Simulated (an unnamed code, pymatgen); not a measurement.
# The cell of LuVO₄ by five functionals, against the measured one

LuVO₄, tetragonal, space group I4₁/amd (No. 141), with a = 7.023 Å and c = 6.231 Å, as measured (doi:10.2138/am.2009.2899). The cell and the atoms were relaxed at zero pressure with five functionals in the unnamed code.

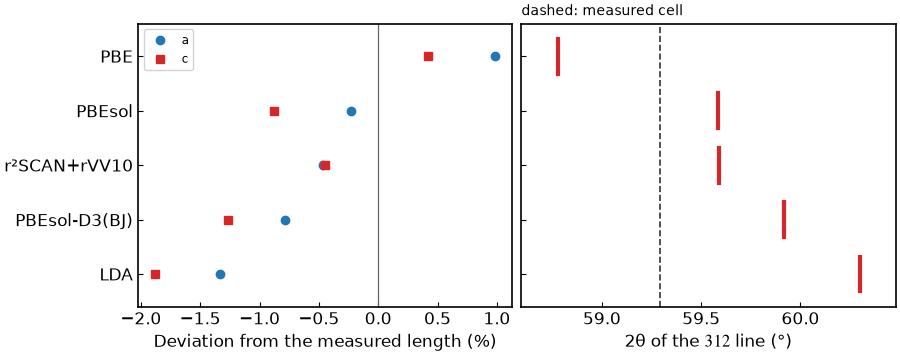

r²SCAN+rVV10 and PBEsol come closest to the measured volume (−1.4 % and −1.3 %); LDA gives the smallest cell (−4.5 %) and PBE the largest (+2.4 %). LDA, PBEsol and PBE follow in their usual order: LDA binds most strongly, PBE least. The dispersion correction in PBEsol-D3(BJ) makes the cell's volume 1.5 % smaller than with PBEsol alone. In a powder pattern that matters: with Co Kα₁ radiation (1.7890 Å) the (312) line stands at 59.29° for the measured cell and between 58.78° and 60.30° for the computed ones. The computed cells leave out thermal expansion and zero-point motion, which usually make a real cell slightly larger; it was measured at 298.15 K.

| functional | a (Å) | c (Å) | volume (%) |
| --- | --- | --- | --- |
| measured | 7.023 | 6.231 |  |
| LDA | 6.930 | 6.113 | −4.5 |
| PBEsol-D3(BJ) | 6.968 | 6.152 | −2.8 |
| r²SCAN+rVV10 | 6.990 | 6.202 | −1.4 |
| PBEsol | 7.007 | 6.176 | −1.3 |
| PBE | 7.092 | 6.257 | +2.4 |

Wall times of the underlying runs (LuVO4), all on 4 threads of AMD EPYC 9R45 (Zen 5), shared host:

| program | run | level | atoms | k-mesh | cutoff | wall time |
| --- | --- | --- | --- | --- | --- | --- |
| pymatgen | X-ray powder pattern | – | – | – | – | 1.3 s |
| unnamed code | cell relaxation | PBEsol, spin-polarised | 12 | 6×6×6 | 420 eV | 56 s |
| unnamed code | cell relaxation | PBEsol-D3(BJ), spin-polarised | 12 | 6×6×6 | 420 eV | 59 s |
| unnamed code | cell relaxation | r2SCAN+rVV10, spin-polarised | 12 | 6×6×6 | 500 eV | 96 s |
| unnamed code | cell relaxation | LDA, spin-polarised | 12 | 6×6×6 | 420 eV | 54 s |
| unnamed code | cell relaxation | PBE, spin-polarised | 12 | 6×6×6 | 420 eV | 57 s |
